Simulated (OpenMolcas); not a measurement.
Pa⁴⁺: multiconfigurational calculation

- system: Pa⁴⁺, among 12 point charges of −1 e at 2.97 Å, cuboctahedron (Oh), whose field is part of the energies.
- method: state-averaged SS-CASPT2, IPEA shift 0.25, imaginary shift 0.1 hartree, closed shells 6s 6p correlated, active space 1 electron in the shell 5f, basis ANO-RCC-VDZP, DKH2 scalar Hamiltonian, spin-orbit coupling by RASSI with atomic mean-field integrals (OpenMolcas)

Input file:
```
&GATEWAY
Coord
1

Pa 0.0 0.0 0.0
Basis=ANO-RCC-VDZP
Group=XYZ
NoMove
AngMom=0.0 0.0 0.0
AMFI
XField
6 Angstrom 0
2.100107 2.100107 0.000000 -1.000000
2.100107 -2.100107 0.000000 -1.000000
0.000000 2.100107 2.100107 -1.000000
0.000000 2.100107 -2.100107 -1.000000
2.100107 0.000000 2.100107 -1.000000
2.100107 0.000000 -2.100107 -1.000000
&SEWARD
&RASSCF
FileOrb=start.orb
Symmetry=2
Spin=2
nActEl=1 0 0
Inactive=21 22
Ras2=0 7
CIRoot=7 7 1
SDav=7
CIMx=300
Iter=120 100
PrWF=0.3
OrbListing=Nothing
MaxOrb=0
>>> COPY $Project.JobIph JOB001
&RASSI
NrOfJobIphs=1 7
1 2 3 4 5 6 7
IphNames
JOB001
EJob
SpinOrbit
DIPRint=1.0
SOCoupling=1000.0
Subsets=2
Property=9
'ANGMOM' 1 'ANGMOM' 2 'ANGMOM' 3 'MLTPL  1' 1 'MLTPL  1' 2 'MLTPL  1' 3
'AMFI' 1 'AMFI' 2 'AMFI' 3
SOProperty=3
'ANGMOM' 1 'ANGMOM' 2 'ANGMOM' 3
>>> COPY JOB001 $Project.JobIph
&CASPT2
Multistate=7 1 2 3 4 5 6 7
NoMult
Frozen=20 19
IPEA=0.25
Imaginary=0.1
MaxIter=60
WThr=0.0 0.3 0.05
PrWF=0.5
NoMix
```

The file start.orb holds starting orbitals from an earlier step. A driver script formed the levels outside the program, from RASSI's spin-orbit matrix and the CASPT2 energies (for multi-state variants, the effective Hamiltonian), averaged over the components of each term or state. The log and the time are those of the CASPT2 step.

Hardware: 1 CPU thread, shared host.

Command:
```bash
OMP_NUM_THREADS=1 MOLCAS_MEM=2252 MOLCAS_PROJECT=a pymolcas a.inp > a.log  # once for each step of the input, in one work folder
```

The program's output (extracts):
```
--- CASPT2 ---
Orbital specifications:
      -----------------------

      Symmetry species                           1   2
                                                ag  au
      Frozen orbitals                           20  19
      Inactive orbitals                          1   3
      Active orbitals                            0   7
      Secondary orbitals                        21  13
      Deleted orbitals                           0   0
      Number of basis functions                 42  42
Type of calculation                        SS-CASPT2
      Fock operator                              state-specific
      IPEA shift                                 0.25
      Real shift                                 0.00
      Imaginary shift                            0.10
      The input orbitals will be transformed to quasi-canonical
Reference energy:      -27183.9792497572
      E2 (Non-variational):      -0.1532021901
      Shift correction:          -0.0001634156
      E2 (Variational):          -0.1533656057
      Total energy:          -27184.1326153629
      Residual norm:              0.0000001106
      Reference weight:           0.95446
      Contributions to the CASPT2 correlation energy
      Active & Virtual Only:         -0.0000000000
      One Inactive Excited:          -0.0333616830
      Two Inactive Excited:          -0.1198405070
Reference energy:      -27183.9792497572
      E2 (Non-variational):      -0.1531442269
      Shift correction:          -0.0001616361
      E2 (Variational):          -0.1533058630
      Total energy:          -27184.1325556202
      Residual norm:              0.0000001069
      Reference weight:           0.95457
      Contributions to the CASPT2 correlation energy
      Active & Virtual Only:         -0.0000000000
      One Inactive Excited:          -0.0332668680
      Two Inactive Excited:          -0.1198773589
::    CASPT2 Root  1     Total energy: -27184.13261536
::    CASPT2 Root  2     Total energy: -27184.13255562
::    CASPT2 Root  3     Total energy: -27184.13255440
::    CASPT2 Root  4     Total energy: -27184.13106649
::    CASPT2 Root  5     Total energy: -27184.13107356
::    CASPT2 Root  6     Total energy: -27184.13109763
::    CASPT2 Root  7     Total energy: -27184.12982098
```

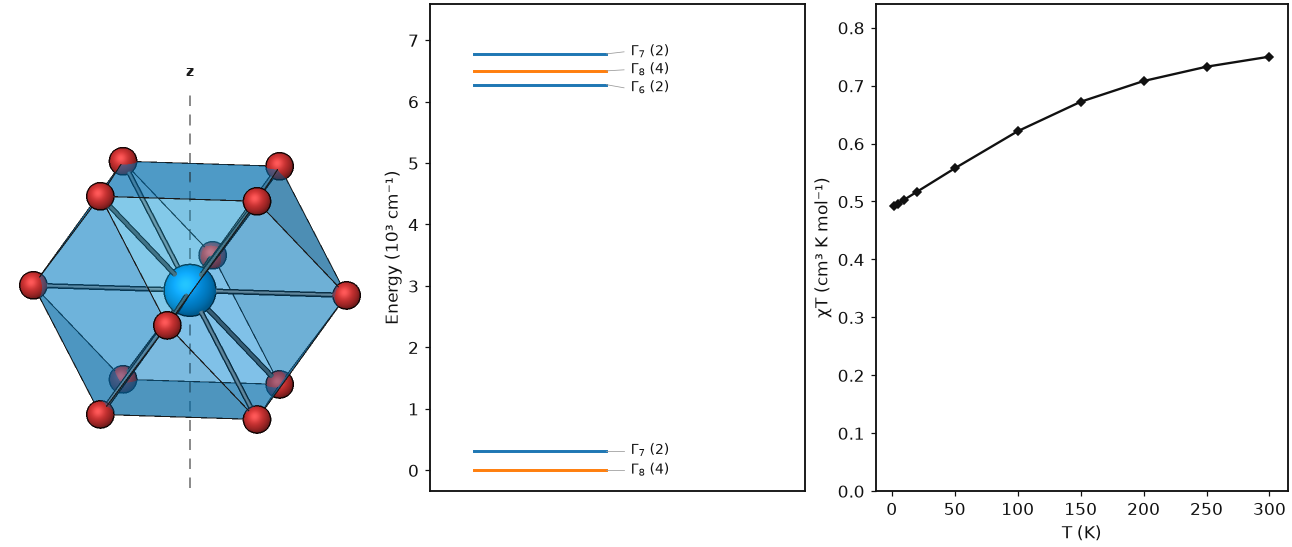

Pa⁴⁺ (5f) among 12 point charges of −1 e at 2.97 Å, arranged as: cuboctahedron (Oh), with its levels and susceptibility. Labels give the representation in O, Td, D4 or D3 as the site allows (double group for half-integer spin) where it could be assigned and, in brackets, the degeneracy; spin-free states, where drawn, share the zero of the spin-orbit levels. Powder susceptibility by Van Vleck's formula. The ground level is Γ₈, 4-fold degenerate, 100 % from states of spin multiplicity 2, effective J = 2.50, with |mJ| = 1/2 the largest share (50 %). The next level lies at 321 cm⁻¹ (Γ₇). The lowest J multiplet spreads over 321 cm⁻¹. χT is 0.492 cm³ K mol⁻¹ at 2 K and 0.750 at 300 K, an effective moment of 2.45 μB.

Key numbers:

| quantity | value |
| --- | --- |
| outcome | converged |
| energy of the lowest spin-free term | −27184.13258 hartree |
| energy of the lowest spin-orbit level | −27184.14871 hartree |
| CASPT2 correlation energy | −0.1533 hartree |
| largest spread among components of a term | 13.4 cm⁻¹ |
| lowest reference weight | 0.954 |
| wall time | 1.6 s |

Notes:

Limits: point charges have no covalency.
